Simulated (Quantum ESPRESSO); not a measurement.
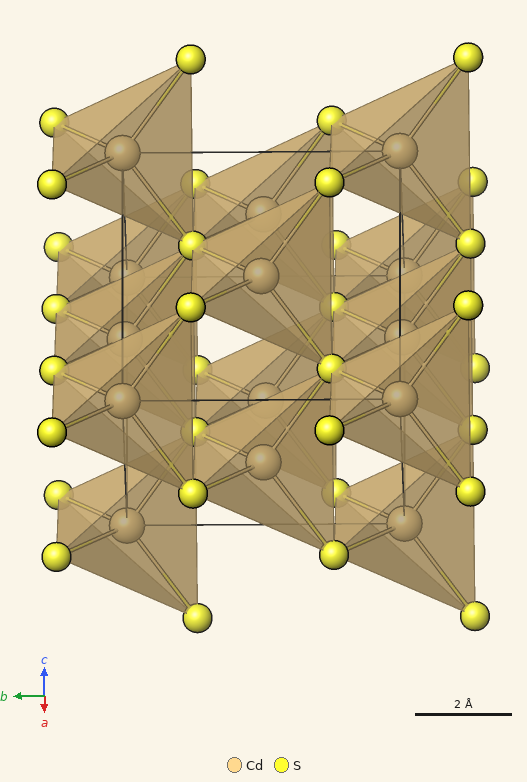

Fig. 1: The structure (polyhedral view of the cell 4 times as large as that of the calculation, set on its symmetry axes, seen at an oblique angle; polyhedra are completed across the faces of the cell).

## CdS: band-structure run

- system: CdS (2 atoms in the cell)
- method: Kohn-Sham DFT of a periodic cell, r2SCAN, SG15 PBE 1.2, no spin polarisation (Quantum ESPRESSO 7.5)

The structure derives from an entry of the Crystallography Open Database.

**Input file**
```
&CONTROL
  calculation = 'scf'
  prefix = 'pwscf'
  outdir = './tmp'
  pseudo_dir = './pseudo'
  tprnfor = .true.
  tstress = .true.
  disk_io = 'low'
/
&SYSTEM
  ibrav = 0
  nat = 2
  ntyp = 2
  ecutwfc = 70
  nbnd = 20
  input_dft = 'r2scan'
  occupations = 'smearing'
  smearing = 'fd'
  degauss = 0.00367493
  nosym = .true.
/
&ELECTRONS
  conv_thr = 1d-08
  electron_maxstep = 120
  mixing_beta = 0.5
/
ATOMIC_SPECIES
Cd   112.4140 Cd_ONCV_PBE-1.2.upf
S     32.0600 S_ONCV_PBE-1.2.upf
CELL_PARAMETERS angstrom
   0.0000000000    2.9165000000    2.9165000000
   2.9165000000    0.0000000000    2.9165000000
   2.9165000000    2.9165000000    0.0000000000
ATOMIC_POSITIONS crystal
Cd     0.0000000000    0.0000000000    0.0000000000
S      0.7500000000    0.7500000000    0.7500000000
K_POINTS automatic
6 6 6 0 0 0
```

**File bands.in**
```
&CONTROL
  calculation = 'bands'
  prefix = 'pwscf'
  outdir = './tmp'
  pseudo_dir = './pseudo'
  disk_io = 'low'
  verbosity = 'high'
/
&SYSTEM
  ibrav = 0
  nat = 2
  ntyp = 2
  ecutwfc = 70
  nbnd = 20
  input_dft = 'r2scan'
  occupations = 'smearing'
  smearing = 'fd'
  degauss = 0.00367493
  nosym = .true.
/
&ELECTRONS
  conv_thr = 1d-08
  electron_maxstep = 120
  mixing_beta = 0.5
  diago_full_acc = .true.
  startingwfc = 'random'
/
ATOMIC_SPECIES
Cd   112.4140 Cd_ONCV_PBE-1.2.upf
S     32.0600 S_ONCV_PBE-1.2.upf
CELL_PARAMETERS angstrom
   0.0000000000    2.9165000000    2.9165000000
   2.9165000000    0.0000000000    2.9165000000
   2.9165000000    2.9165000000    0.0000000000
ATOMIC_POSITIONS crystal
Cd     0.0000000000    0.0000000000    0.0000000000
S      0.7500000000    0.7500000000    0.7500000000
K_POINTS crystal
60
 0.0000000000  0.0000000000  0.0000000000 1
 0.0625000000  0.0000000000  0.0625000000 1
 0.1250000000  0.0000000000  0.1250000000 1
 0.1875000000  0.0000000000  0.1875000000 1
 0.2500000000  0.0000000000  0.2500000000 1
 0.3125000000  0.0000000000  0.3125000000 1
 0.3750000000  0.0000000000  0.3750000000 1
 0.4375000000  0.0000000000  0.4375000000 1
 0.5000000000  0.0000000000  0.5000000000 1
 0.5000000000  0.0625000000  0.5625000000 1
 0.5000000000  0.1250000000  0.6250000000 1
 0.5000000000  0.1875000000  0.6875000000 1
 0.5000000000  0.2500000000  0.7500000000 1
 0.4375000000  0.3125000000  0.7500000000 1
 0.3750000000  0.3750000000  0.7500000000 1
 0.3375000000  0.3375000000  0.6750000000 1
 0.3000000000  0.3000000000  0.6000000000 1
 0.2625000000  0.2625000000  0.5250000000 1
 0.2250000000  0.2250000000  0.4500000000 1
 0.1875000000  0.1875000000  0.3750000000 1
 0.1500000000  0.1500000000  0.3000000000 1
 0.1125000000  0.1125000000  0.2250000000 1
 0.0750000000  0.0750000000  0.1500000000 1
 0.0375000000  0.0375000000  0.0750000000 1
 0.0000000000  0.0000000000  0.0000000000 1
 0.0625000000  0.0625000000  0.0625000000 1
 0.1250000000  0.1250000000  0.1250000000 1
 0.1875000000  0.1875000000  0.1875000000 1
 0.2500000000  0.2500000000  0.2500000000 1
 0.3125000000  0.3125000000  0.3125000000 1
 0.3750000000  0.3750000000  0.3750000000 1
 0.4375000000  0.4375000000  0.4375000000 1
 0.5000000000  0.5000000000  0.5000000000 1
 0.5250000000  0.4500000000  0.5250000000 1
 0.5500000000  0.4000000000  0.5500000000 1
 0.5750000000  0.3500000000  0.5750000000 1
 0.6000000000  0.3000000000  0.6000000000 1
 0.6250000000  0.2500000000  0.6250000000 1
 0.5833333333  0.2500000000  0.6666666667 1
 0.5416666667  0.2500000000  0.7083333333 1
 0.5000000000  0.2500000000  0.7500000000 1
 0.5000000000  0.2857142857  0.7142857143 1
 0.5000000000  0.3214285714  0.6785714286 1
 0.5000000000  0.3571428571  0.6428571429 1
 0.5000000000  0.3928571429  0.6071428571 1
 0.5000000000  0.4285714286  0.5714285714 1
 0.5000000000  0.4642857143  0.5357142857 1
 0.5000000000  0.5000000000  0.5000000000 1
 0.4821428571  0.4821428571  0.5357142857 1
 0.4642857143  0.4642857143  0.5714285714 1
 0.4464285714  0.4464285714  0.6071428571 1
 0.4285714286  0.4285714286  0.6428571429 1
 0.4107142857  0.4107142857  0.6785714286 1
 0.3928571429  0.3928571429  0.7142857143 1
 0.3750000000  0.3750000000  0.7500000000 1
 0.6250000000  0.2500000000  0.6250000000 1
 0.5937500000  0.1875000000  0.5937500000 1
 0.5625000000  0.1250000000  0.5625000000 1
 0.5312500000  0.0625000000  0.5312500000 1
 0.5000000000  0.0000000000  0.5000000000 1
```

Command:
```bash
OMP_NUM_THREADS=1 mpirun -n 4 pw.x -nk 4 -in pw.in > pw.out
OMP_NUM_THREADS=1 mpirun -n 4 pw.x -nk 4 -in bands.in > bands.out
```

**What the program printed**
```
This program is part of the open-source Quantum ESPRESSO suite
     for quantum simulation of materials; please cite
         "P. Giannozzi et al., J. Phys.:Condens. Matter 21 395502 (2009);
         "P. Giannozzi et al., J. Phys.:Condens. Matter 29 465901 (2017);
         "P. Giannozzi et al., J. Chem. Phys. 152 154105 (2020);
          URL
     in publications or presentations arising from this work. More details at

     IMPORTANT: XC functional enforced from input :
     Exchange-correlation= R2SCAN
                           (   0   0   0   0   0 497 498)
     Any further DFT definition will be discarded
     Please, verify this is what you really want

     K-points division:     npool     =       4
     Subspace diagonalization in iterative solution of the eigenvalue problem:
     a serial algorithm will be used

     G-vector sticks info
     --------------------
     sticks:   dense  smooth     PW     G-vecs:    dense   smooth      PW
     Sum        1159    1159    349                26469    26469    4285

     Using Slab Decomposition

     bravais-lattice index     =            0
     lattice parameter (alat)  =       7.7943  a.u.
     unit-cell volume          =     334.8209 (a.u.)^3
     number of atoms/cell      =            2
     number of atomic types    =            2
     number of electrons       =        26.00
     number of Kohn-Sham states=           20
     kinetic-energy cutoff     =      70.0000  Ry
     charge density cutoff     =     280.0000  Ry
     scf convergence threshold =      1.0E-08
     mixing beta               =       0.5000
     number of iterations used =            8  plain     mixing
     Exchange-correlation= R2SCAN
                           (   0   0   0   0   0 497 498)

     celldm(1)=   7.794277  celldm(2)=   0.000000  celldm(3)=   0.000000
     celldm(4)=   0.000000  celldm(5)=   0.000000  celldm(6)=   0.000000

     crystal axes: (cart. coord. in units of alat)
               a(1) = (   0.000000   0.707107   0.707107 )
               a(2) = (   0.707107   0.000000   0.707107 )
               a(3) = (   0.707107   0.707107   0.000000 )

     reciprocal axes: (cart. coord. in units 2 pi/alat)
               b(1) = ( -0.707107  0.707107  0.707107 )
               b(2) = (  0.707107 -0.707107  0.707107 )
               b(3) = (  0.707107  0.707107 -0.707107 )

     PseudoPot. # 1 for Cd read from file:
     Cd_ONCV_PBE-1.2.upf
     Pseudo is Norm-conserving, Zval = 20.0
     Generated using ONCVPSP code by D. R. Hamann
     Using radial grid of  602 points,  6 beta functions with:
                l(1) =   0
                l(2) =   0
                l(3) =   1
                l(4) =   1
                l(5) =   2
                l(6) =   2

     PseudoPot. # 2 for S  read from file:
     S_ONCV_PBE-1.2.upf
     Pseudo is Norm-conserving, Zval =  6.0
     Generated using ONCVPSP code by D. R. Hamann
     Using radial grid of  602 points,  4 beta functions with:
                l(1) =   0
                l(2) =   0
                l(3) =   1
                l(4) =   1

     atomic species   valence    mass     pseudopotential
     Cd               20.00   112.41400     Cd( 1.00)
     S                 6.00    32.06000     S ( 1.00)

     No symmetry found

   Cartesian axes

     site n.     atom                  positions (alat units)
         1        Cd     tau(   1) = (   0.0000000   0.0000000   0.0000000  )
         2        S      tau(   2) = (   1.0606602   1.0606602   1.0606602  )

     number of k points=   112  Fermi-Dirac smearing, width (Ry)=  0.0037

     Number of k-points >= 100: set verbosity='high' to print them.

     Dense  grid:    26469 G-vectors     FFT dimensions: (  45,  45,  45)

     WARNING: libxc functional with ID  497 depends
      on external parameters: check the user_guide of
      QE if you need to modify them or to check their
      default values.

     WARNING: libxc functional with ID  498 depends
      on external parameters: check the user_guide of
      QE if you need to modify them or to check their
      default values.

     Initial potential from superposition of free atoms

     starting charge      25.9552, renormalised to      26.0000
     Starting wfcs are random

     Self-consistent Calculation

     iteration #  1     ecut=    70.00 Ry     beta= 0.50
     Davidson diagonalization with overlap
     ethr =  1.00E-02,  avg # of iterations =  9.1

     total energy              =    -331.33081424 Ry
     estimated scf accuracy    <      16.90532751 Ry

     iteration #  2     ecut=    70.00 Ry     beta= 0.50
     Davidson diagonalization with overlap
     ethr =  1.00E-02,  avg # of iterations =  1.0

     total energy              =    -331.41985137 Ry
     estimated scf accuracy    <       3.45992144 Ry

     iteration #  3     ecut=    70.00 Ry     beta= 0.50
     Davidson diagonalization with overlap
     ethr =  1.00E-02,  avg # of iterations =  1.0

     total energy              =    -331.42869264 Ry
     estimated scf accuracy    <       0.09545654 Ry

     iteration #  4     ecut=    70.00 Ry     beta= 0.50
     Davidson diagonalization with overlap
     ethr =  3.67E-04,  avg # of iterations =  1.4

     total energy              =    -331.42979274 Ry
     estimated scf accuracy    <       0.00051041 Ry

     iteration #  5     ecut=    70.00 Ry     beta= 0.50
     Davidson diagonalization with overlap
     ethr =  1.96E-06,  avg # of iterations =  8.1

     total energy              =    -331.42990871 Ry
     estimated scf accuracy    <       0.00006391 Ry

     iteration #  6     ecut=    70.00 Ry     beta= 0.50
     Davidson diagonalization with overlap
     ethr =  2.46E-07,  avg # of iterations =  1.4

     total energy              =    -331.42991292 Ry
     estimated scf accuracy    <       0.00002474 Ry

     iteration #  7     ecut=    70.00 Ry     beta= 0.50
     Davidson diagonalization with overlap
     ethr =  9.52E-08,  avg # of iterations =  1.0

     total energy              =    -331.42991318 Ry
     estimated scf accuracy    <       0.00000426 Ry

     iteration #  8     ecut=    70.00 Ry     beta= 0.50
     Davidson diagonalization with overlap
     ethr =  1.64E-08,  avg # of iterations =  1.0

     total energy              =    -331.42991330 Ry
     estimated scf accuracy    <       0.00000006 Ry

     iteration #  9     ecut=    70.00 Ry     beta= 0.50
     Davidson diagonalization with overlap
     ethr =  2.26E-10,  avg # of iterations =  3.3

     End of self-consistent calculation

     Number of k-points >= 100: set verbosity='high' to print the bands.

     the Fermi energy is     8.2044 ev

!    total energy              =    -331.42991332 Ry
     estimated scf accuracy    <          9.5E-09 Ry
     smearing contrib. (-TS)   =      -0.00000000 Ry
     internal energy E=F+TS    =    -331.42991332 Ry

     The total energy is F=E-TS. E is the sum of the following terms:
     one-electron contribution =    -207.13280012 Ry
     hartree contribution      =     106.86347086 Ry
     xc contribution           =     -32.34812557 Ry
     ewald contribution        =    -198.81245849 Ry

     convergence has been achieved in   9 iterations

     Forces acting on atoms (cartesian axes, Ry/au):

     atom    1 type  1   force =     0.00000013    0.00000005   -0.00000030
     atom    2 type  2   force =    -0.00000013   -0.00000005    0.00000030

     Total force =     0.000000     Total SCF correction =     0.000004
     SCF correction compared to forces is large: reduce conv_thr to get better values

     Computing stress (Cartesian axis) and pressure

          total   stress  (Ry/bohr**3)                   (kbar)     P=       13.90
   0.00009446   0.00000000   0.00000000           13.90        0.00        0.00
   0.00000000   0.00009446  -0.00000000            0.00       13.90       -0.00
   0.00000000  -0.00000000   0.00009446            0.00       -0.00       13.90

=------------------------------------------------------------------------------=
   JOB DONE.
=------------------------------------------------------------------------------=
```

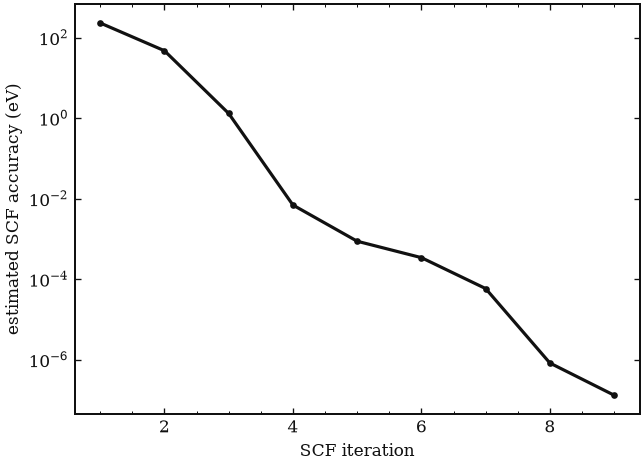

Fig. 2: Convergence of the self-consistent field: estimated SCF accuracy against the iteration. The field takes 9 iterations in all.

**Summary**

```json
{"quantity": "outcome", "value": "converged"}
{"quantity": "space group (tolerance 0.01 Å)", "value": "F-43m (216)"}
{"quantity": "electrons treated", "value": "26"}
{"quantity": "free energy", "value": "−4509.3337 eV"}
{"quantity": "Fermi energy of the self-consistent step", "value": "8.204 eV"}
{"quantity": "gap on the k-point mesh", "value": "1.44 eV"}
{"quantity": "gap on the band path", "value": "1.44 eV"}
{"quantity": "pressure", "value": "1.39 GPa"}
{"quantity": "largest force (length of the vector)", "value": "under 0.001 eV/Å"}
{"quantity": "hardware", "value": "4 threads of Intel Xeon (Granite Rapids), 128 GiB of memory available, shared host"}
{"quantity": "wall time", "value": "96 s (CPU time 6 min)"}
{"quantity": "peak memory", "value": "0.48 GiB"}
```

**Remarks**

Further notes kept with the run: potentials made for another functional. Notes on the run: SCF correction compared to forces is large. Points of doubt noted for this run: potentials made for another functional.
